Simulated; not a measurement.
# Al: biaxial against axial strain, part 2 of 3

The task, for Al: strain the cell in the xy plane and along z independently.

DFT PBEsol, scalar-relativistic, plane waves, PAW.

## 12. Point p = -0.050, q = -0.025

input.yaml

```yaml
crystal:
  lattice:
    - [-1.5116577555, 1.5116577555, 1.5514382228]
    - [1.5116577555, -1.5116577555, 1.5514382228]
    - [1.5116577555, 1.5116577555, -1.5514382228]
  atoms:
    - { symbol: Al, position: [0.0, 0.0, 0.0] }
basis:
  ecutwfc: 420
kpoints:
  mp_grid: { grid: [20, 20, 20] }
hamiltonian:
  xc: pbesol
scf:
  occupations: { method: gaussian, width: 0.15 }
output:
  forces: true
  stress: true
  eigenvalues: true
```

Started as:

```bash
dft run input.yaml --threads 1 --pin off --max-ram 2560MiB --backend cpu --events-out ev --progress --plain --runs-dir out
```

The log of the run (excerpt; [...] marks lines left out):

```text
Warning: RAYON_NUM_THREADS=1 ignored (pool sized by the plan → 1); use --threads N
[...]
Pseudopotentials: kind: paw
Pseudopotential: Al, paw, valence charge 3, recommended cutoff 420 eV (normal), Al.paw
Functional definition: PBEsol
[...]
Crystal: 1 atoms, lattice volume = 14.181 Å³
Basis set: ecut = 420 eV, 273 PW (Γ), exchange–correlation on 36×36×36 points (8 copies of the dense FFT grid, shifted against one another)
[...]
Entropy (-TS):   -0.004770 eV (-4.770 meV/atom)
Fermi energy:    9.566614 eV
[...]
--- Forces (eV/Å), atoms counted from 1 ---
  atom   1  Al     0.00000000     0.00000000    -0.00000000
[...]
--- Stress (GPa, compression-positive) ---
       15.290375       0.000000      -0.000000
        0.000000      15.290375      -0.000000
        0.000000       0.000000      17.193739
  P = ⅓ Tr σ = 15.9248 GPa (159.248 kbar)
--- Band table (eV; the first three rows and the last of 641) ---
  k-point 0: bands = ["-2.6537", "23.4232", "23.4232", "24.0789", "26.3877", "26.5433"]
[...]
```

It took 7.5 s on 1 thread of Intel Xeon at 2.50GHz (Skylake/Cascade Lake), shared host; peak memory 0.36 GiB.

## 13. At p = -0.050, q = 0.025

Changes to input.yaml since step 12:

```diff
@@ -2,5 +2,5 @@
   lattice:
-    - [-1.5116577555, 1.5116577555, 1.5514382228]
-    - [1.5116577555, -1.5116577555, 1.5514382228]
-    - [1.5116577555, 1.5116577555, -1.5514382228]
+    - [-1.5116577555, 1.5116577555, 1.6309991572]
+    - [1.5116577555, -1.5116577555, 1.6309991572]
+    - [1.5116577555, 1.5116577555, -1.6309991572]
   atoms:
```

Started as:

```bash
dft run input.yaml --threads 1 --pin off --max-ram 2560MiB --backend cpu --events-out ev --progress --plain --runs-dir out
```

The log of the run (excerpt; [...] marks lines left out):

```text
[...]
SCF converged after 6 iterations
Free energy (F): -524.415823 eV
[...]
E sigma→0 (E₀):  -524.413722 eV
Entropy (-TS):   -0.004202 eV (-4.202 meV/atom)
Fermi energy:    8.976283 eV
[...]
--- Forces (eV/Å), atoms counted from 1 ---
  atom   1  Al     0.00000000     0.00000000    -0.00000000
[...]
--- Stress (GPa, compression-positive) ---
        8.237928       0.000000       0.000000
        0.000000       8.237928       0.000000
        0.000000       0.000000      12.508206
  P = ⅓ Tr σ = 9.6614 GPa (96.614 kbar)
--- Band table (eV; the first three rows and the last of 641) ---
  k-point 0: bands = ["-2.8586", "22.2244", "22.2244", "24.0311", "24.6995", "24.8738"]
[...]
```

Wall time 8.4 s (1 thread of Intel Xeon at 2.50GHz (Skylake/Cascade Lake), shared host); peak memory 0.36 GiB.

## 14. p = -0.025, q = -0.050

Changes to input.yaml since step 13:

```diff
@@ -2,5 +2,5 @@
   lattice:
-    - [-1.5116577555, 1.5116577555, 1.6309991572]
-    - [1.5116577555, -1.5116577555, 1.6309991572]
-    - [1.5116577555, 1.5116577555, -1.6309991572]
+    - [-1.5514382228, 1.5514382228, 1.5116577555]
+    - [1.5514382228, -1.5514382228, 1.5116577555]
+    - [1.5514382228, 1.5514382228, -1.5116577555]
   atoms:
```

Started as:

```bash
dft run input.yaml --threads 1 --pin off --max-ram 2560MiB --backend cpu --events-out ev --progress --plain --runs-dir out
```

The log of the run (excerpt; [...] marks lines left out):

```text
Warning: RAYON_NUM_THREADS=1 ignored (pool sized by the plan → 1); use --threads N
[...]
[... 3 set-up lines as earlier in the session ...]
[...]
Crystal: 1 atoms, lattice volume = 14.554 Å³
Basis set: ecut = 420 eV, 313 PW (Γ), exchange–correlation on 36×36×36 points (8 copies of the dense FFT grid, shifted against one another)
[...]
Entropy (-TS):   -0.004743 eV (-4.743 meV/atom)
Fermi energy:    9.258420 eV
[...]
--- Forces (eV/Å), atoms counted from 1 ---
  atom   1  Al     0.00000000     0.00000000     0.00000000
[...]
--- Stress (GPa, compression-positive) ---
       13.107821      -0.000000       0.000000
       -0.000000      13.107821       0.000000
        0.000000       0.000000      11.529567
  P = ⅓ Tr σ = 12.5817 GPa (125.817 kbar)
--- Band table (eV; the first three rows and the last of 641) ---
  k-point 0: bands = ["-2.7614", "22.7352", "23.3953", "23.3953", "25.7079", "25.7079"]
[...]
```

Run time: 9.1 s. Hardware: 1 thread of Intel Xeon at 2.50GHz (Skylake/Cascade Lake), shared host; peak memory 0.36 GiB.

## 15. At p = -0.025, q = 0.000

Changes to input.yaml since step 14:

```diff
@@ -2,5 +2,5 @@
   lattice:
-    - [-1.5514382228, 1.5514382228, 1.5116577555]
-    - [1.5514382228, -1.5514382228, 1.5116577555]
-    - [1.5514382228, 1.5514382228, -1.5116577555]
+    - [-1.5514382228, 1.5514382228, 1.59121869]
+    - [1.5514382228, -1.5514382228, 1.59121869]
+    - [1.5514382228, 1.5514382228, -1.59121869]
   atoms:
```

Started as:

```bash
dft run input.yaml --threads 1 --pin off --max-ram 2560MiB --backend cpu --events-out ev --progress --plain --runs-dir out
```

The log of the run (excerpt; [...] marks lines left out):

```text
[...]
SCF converged after 6 iterations
Free energy (F): -524.428139 eV
[...]
E sigma→0 (E₀):  -524.425612 eV
Entropy (-TS):   -0.005054 eV (-5.054 meV/atom)
Fermi energy:    8.685243 eV
[...]
--- Forces (eV/Å), atoms counted from 1 ---
  atom   1  Al    -0.00000000     0.00000000     0.00000000
[...]
--- Stress (GPa, compression-positive) ---
        6.341308      -0.000000       0.000000
       -0.000000       6.341308      -0.000000
        0.000000       0.000000       7.740044
  P = ⅓ Tr σ = 6.8076 GPa (68.076 kbar)
--- Band table (eV; the first three rows and the last of 641) ---
  k-point 0: bands = ["-2.9640", "22.0761", "22.0761", "22.6811", "24.2813", "24.5243"]
[...]
```

It took 8.1 s on 1 thread of Intel Xeon at 2.50GHz (Skylake/Cascade Lake), shared host; peak memory 0.36 GiB.

## 16. Point p = -0.025, q = 0.050

input.yaml

```yaml
crystal:
  lattice:
    - [-1.5514382228, 1.5514382228, 1.6707796245]
    - [1.5514382228, -1.5514382228, 1.6707796245]
    - [1.5514382228, 1.5514382228, -1.6707796245]
  atoms:
    - { symbol: Al, position: [0.0, 0.0, 0.0] }
basis:
  ecutwfc: 420
kpoints:
  mp_grid: { grid: [20, 20, 20] }
hamiltonian:
  xc: pbesol
scf:
  occupations: { method: gaussian, width: 0.15 }
output:
  forces: true
  stress: true
  eigenvalues: true
  write_density: true
  write_potential: true
  elf: true
  volumetric_format: npy
```

Started as:

```bash
dft run input.yaml --threads 1 --pin off --max-ram 2560MiB --backend cpu --events-out ev --progress --plain --runs-dir out
```

The log of the run (excerpt; [...] marks lines left out):

```text
[...]
SCF converged after 6 iterations
Free energy (F): -524.457467 eV
[...]
E sigma→0 (E₀):  -524.455187 eV
Entropy (-TS):   -0.004559 eV (-4.559 meV/atom)
Fermi energy:    8.135565 eV
[...]
--- Forces (eV/Å), atoms counted from 1 ---
  atom   1  Al    -0.00000000     0.00000000     0.00000000
[...]
--- Stress (GPa, compression-positive) ---
        1.043708      -0.000000       0.000000
       -0.000000       1.043708      -0.000000
       -0.000000      -0.000000       4.700167
  P = ⅓ Tr σ = 2.2625 GPa (22.625 kbar)
--- Band table (eV; the first three rows and the last of 641) ---
  k-point 0: bands = ["-3.1456", "20.9648", "20.9648", "22.6350", "22.7547", "23.2277"]
[...]
```

Run time: 11 s. Hardware: 1 thread of Intel Xeon at 2.50GHz (Skylake/Cascade Lake), shared host; peak memory 0.38 GiB.

Axes a, b and c in the maps are those of this run's conventional cell (a, b, c = 3.103, 3.103, 3.342 Å).

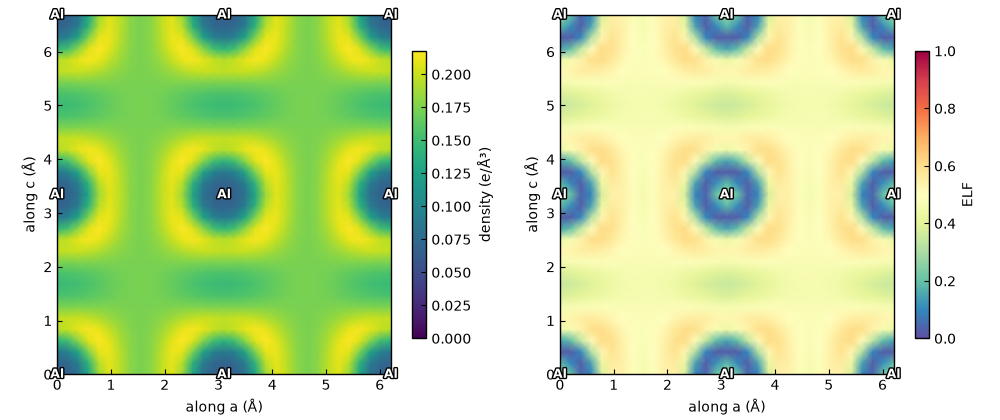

Density (left) and ELF (right) in a lattice plane of the grid's cell (edges 3.10 and 3.34 Å, at 0.000 of the third edge), which holds Al. Only atoms in the plane are labelled. Both are smooth fields of the valence electrons: close to the nuclei they are not physical.

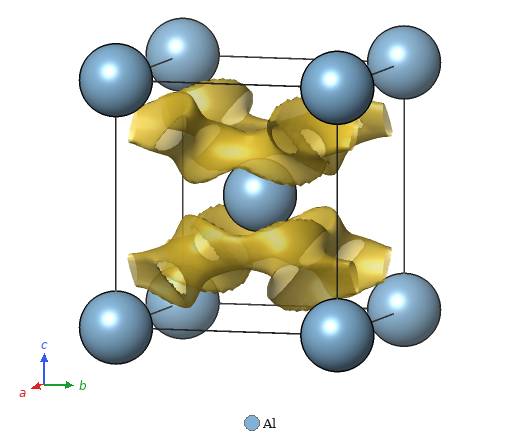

Surface of ELF = 0.59, drawn in one cell.

Maxima of ELF outside the ion cores: 0.65 on the Al–Al line, 1.0 Å from Al.

## 17. p = 0.000, q = -0.025

input.yaml

```yaml
crystal:
  lattice:
    - [-1.59121869, 1.59121869, 1.5514382228]
    - [1.59121869, -1.59121869, 1.5514382228]
    - [1.59121869, 1.59121869, -1.5514382228]
  atoms:
    - { symbol: Al, position: [0.0, 0.0, 0.0] }
basis:
  ecutwfc: 420
kpoints:
  mp_grid: { grid: [20, 20, 20] }
hamiltonian:
  xc: pbesol
scf:
  occupations: { method: gaussian, width: 0.15 }
output:
  forces: true
  stress: true
  eigenvalues: true
```

Started as:

```bash
dft run input.yaml --threads 1 --pin off --max-ram 2560MiB --backend cpu --events-out ev --progress --plain --runs-dir out
```

The log of the run (excerpt; [...] marks lines left out):

```text
[...]
SCF converged after 6 iterations
Free energy (F): -524.441710 eV
[...]
E sigma→0 (E₀):  -524.439275 eV
Entropy (-TS):   -0.004870 eV (-4.870 meV/atom)
Fermi energy:    8.405412 eV
[...]
--- Forces (eV/Å), atoms counted from 1 ---
  atom   1  Al    -0.00000000     0.00000000     0.00000000
[...]
--- Stress (GPa, compression-positive) ---
        4.775364       0.000000       0.000000
        0.000000       4.775364       0.000000
       -0.000000       0.000000       3.518769
  P = ⅓ Tr σ = 4.3565 GPa (43.565 kbar)
--- Band table (eV; the first three rows and the last of 641) ---
  k-point 0: bands = ["-3.0593", "21.4405", "22.0496", "22.0496", "23.6662", "23.6662"]
[...]
```

Wall time 8.5 s (1 thread of Intel Xeon at 2.50GHz (Skylake/Cascade Lake), shared host); peak memory 0.37 GiB.

## 18. Point p = 0.000, q = 0.025

Changes to input.yaml since step 17:

```diff
@@ -2,5 +2,5 @@
   lattice:
-    - [-1.59121869, 1.59121869, 1.5514382228]
-    - [1.59121869, -1.59121869, 1.5514382228]
-    - [1.59121869, 1.59121869, -1.5514382228]
+    - [-1.59121869, 1.59121869, 1.6309991572]
+    - [1.59121869, -1.59121869, 1.6309991572]
+    - [1.59121869, 1.59121869, -1.6309991572]
   atoms:
```

Started as:

```bash
dft run input.yaml --threads 1 --pin off --max-ram 2560MiB --backend cpu --events-out ev --progress --plain --runs-dir out
```

The log of the run (excerpt; [...] marks lines left out):

```text
[...]
SCF converged after 6 iterations
Free energy (F): -524.452861 eV
[...]
E sigma→0 (E₀):  -524.450348 eV
Entropy (-TS):   -0.005028 eV (-5.028 meV/atom)
Fermi energy:    7.869584 eV
[...]
--- Forces (eV/Å), atoms counted from 1 ---
  atom   1  Al     0.00000000     0.00000000    -0.00000000
[...]
--- Stress (GPa, compression-positive) ---
       -0.107049       0.000000       0.000000
        0.000000      -0.107049       0.000000
        0.000000      -0.000000       0.935731
  P = ⅓ Tr σ = 0.2405 GPa (2.405 kbar)
--- Band table (eV; the first three rows and the last of 641) ---
  k-point 0: bands = ["-3.2389", "20.8295", "20.8295", "21.3889", "22.3595", "22.5746"]
[...]
```

Run time: 7.7 s. Hardware: 1 thread of Intel Xeon at 2.50GHz (Skylake/Cascade Lake), shared host; peak memory 0.37 GiB.

## 19. At p = 0.025, q = -0.050

Changes to input.yaml since step 18:

```diff
@@ -2,5 +2,5 @@
   lattice:
-    - [-1.59121869, 1.59121869, 1.6309991572]
-    - [1.59121869, -1.59121869, 1.6309991572]
-    - [1.59121869, 1.59121869, -1.6309991572]
+    - [-1.6309991572, 1.6309991572, 1.5116577555]
+    - [1.6309991572, -1.6309991572, 1.5116577555]
+    - [1.6309991572, 1.6309991572, -1.5116577555]
   atoms:
```

Started as:

```bash
dft run input.yaml --threads 1 --pin off --max-ram 2560MiB --backend cpu --events-out ev --progress --plain --runs-dir out
```

The log of the run (excerpt; [...] marks lines left out):

```text
[...]
SCF converged after 6 iterations
Free energy (F): -524.455245 eV
[...]
E sigma→0 (E₀):  -524.452965 eV
Entropy (-TS):   -0.004560 eV (-4.560 meV/atom)
Fermi energy:    8.142272 eV
[...]
--- Forces (eV/Å), atoms counted from 1 ---
  atom   1  Al    -0.00000000    -0.00000000     0.00000000
[...]
--- Stress (GPa, compression-positive) ---
        2.932963      -0.000000      -0.000000
       -0.000000       2.932963      -0.000000
        0.000000       0.000000       1.009285
  P = ⅓ Tr σ = 2.2917 GPa (22.917 kbar)
--- Band table (eV; the first three rows and the last of 641) ---
  k-point 0: bands = ["-3.1460", "20.2989", "22.1421", "22.1421", "22.6318", "22.6318"]
[...]
```

Run time: 7.9 s. Hardware: 1 thread of Intel Xeon at 2.50GHz (Skylake/Cascade Lake), shared host; peak memory 0.37 GiB.

## 20. p = 0.025, q = 0.000

Changes to input.yaml since step 19:

```diff
@@ -2,5 +2,5 @@
   lattice:
-    - [-1.6309991572, 1.6309991572, 1.5116577555]
-    - [1.6309991572, -1.6309991572, 1.5116577555]
-    - [1.6309991572, 1.6309991572, -1.5116577555]
+    - [-1.6309991572, 1.6309991572, 1.59121869]
+    - [1.6309991572, -1.6309991572, 1.59121869]
+    - [1.6309991572, 1.6309991572, -1.59121869]
   atoms:
```

Started as:

```bash
dft run input.yaml --threads 1 --pin off --max-ram 2560MiB --backend cpu --events-out ev --progress --plain --runs-dir out
```

The log of the run (excerpt; [...] marks lines left out):

```text
[...]
SCF converged after 6 iterations
Free energy (F): -524.451047 eV
[...]
E sigma→0 (E₀):  -524.448558 eV
Entropy (-TS):   -0.004978 eV (-4.978 meV/atom)
Fermi energy:    7.612157 eV
[...]
--- Forces (eV/Å), atoms counted from 1 ---
  atom   1  Al     0.00000000    -0.00000000    -0.00000000
[...]
--- Stress (GPa, compression-positive) ---
       -1.231390      -0.000000       0.000000
       -0.000000      -1.231390       0.000000
        0.000000      -0.000000      -2.042685
  P = ⅓ Tr σ = -1.5018 GPa (-15.018 kbar)
--- Band table (eV; the first three rows and the last of 641) ---
  k-point 0: bands = ["-3.3236", "20.2411", "20.8043", "20.8043", "21.7992", "21.7992"]
[...]
```

Wall time 7 s (1 thread of Intel Xeon at 2.50GHz (Skylake/Cascade Lake), shared host); peak memory 0.37 GiB.

## 21. Point p = 0.025, q = 0.050

Changes to input.yaml since step 20:

```diff
@@ -2,5 +2,5 @@
   lattice:
-    - [-1.6309991572, 1.6309991572, 1.59121869]
-    - [1.6309991572, -1.6309991572, 1.59121869]
-    - [1.6309991572, 1.6309991572, -1.59121869]
+    - [-1.6309991572, 1.6309991572, 1.6707796245]
+    - [1.6309991572, -1.6309991572, 1.6707796245]
+    - [1.6309991572, 1.6309991572, -1.6707796245]
   atoms:
```

Started as:

```bash
dft run input.yaml --threads 1 --pin off --max-ram 2560MiB --backend cpu --events-out ev --progress --plain --runs-dir out
```

The log of the run (excerpt; [...] marks lines left out):

```text
[...]
SCF converged after 6 iterations
Free energy (F): -524.435278 eV
[...]
E sigma→0 (E₀):  -524.432737 eV
Entropy (-TS):   -0.005083 eV (-5.083 meV/atom)
Fermi energy:    7.109241 eV
[...]
--- Forces (eV/Å), atoms counted from 1 ---
  atom   1  Al     0.00000000     0.00000000     0.00000000
[...]
--- Stress (GPa, compression-positive) ---
       -4.651846       0.000000      -0.000000
        0.000000      -4.651846      -0.000000
        0.000000      -0.000000      -3.857156
  P = ⅓ Tr σ = -4.3869 GPa (-43.869 kbar)
--- Band table (eV; the first three rows and the last of 641) ---
  k-point 0: bands = ["-3.4834", "19.6740", "19.6740", "20.1922", "20.6003", "20.7921"]
[...]
```

Wall time 9.4 s (1 thread of Intel Xeon at 2.50GHz (Skylake/Cascade Lake), shared host); peak memory 0.38 GiB.

(Continued in part 3 of 3.)
